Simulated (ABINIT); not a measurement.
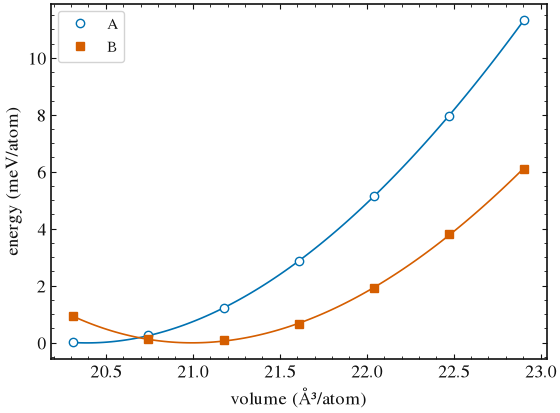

The figure compares two calculations of the energy against volume, each curve from its own zero. The first is for Li, space group Im-3m (No. 229).

The cell holds 1 atom.

Computed with ABINIT 10.8.3: plane-wave DFT, no spin polarisation; energies at scaled volumes of the given cell, shape and fractions fixed, counted from the fit's minimum, third-order Birch-Murnaghan fit. Level: r2SCAN.

```
         setting                     value
          k mesh                  11×11×11
     occupations               Fermi–Dirac
  smearing width                   0.05 eV
      potentials          JTH PAW PBE v2.0
     wave cutoff                  489.8 eV
program settings  ecut fine grid 979.61 eV
```

In the second, the level changes from r2SCAN to PW91. The second calculation uses wave cutoff 408.1708 eV and k mesh 11×11×11.

Question: Which of A and B is the second calculation, and what did the change do?

Answer: A. The equilibrium volume falls from 21.00 to 20.39 Å³/atom (−2.9 %) and the bulk modulus rises from 12.8 to 13.7 GPa (+7.0 %).

For r2SCAN, limits of the calculation: pressures at fixed basis lie under the slope of the energies.

For PW91, limits of the calculation: the fit and the printed pressures don't fully agree, or the minimum lies near the end of the range; pressures at fixed basis lie under the slope of the energies.

V0 and the bulk modulus come from third-order Birch–Murnaghan fits.

Wall-clock times: PW91 equation of state, 30 s; r2SCAN equation of state, 93 s. They ran on one thread of Arm Neoverse V1. Launch command: `abinit run.abi > log 2>&1`. The times give a sense of scale, and aren't a controlled comparison. The hosts were shared with other jobs.
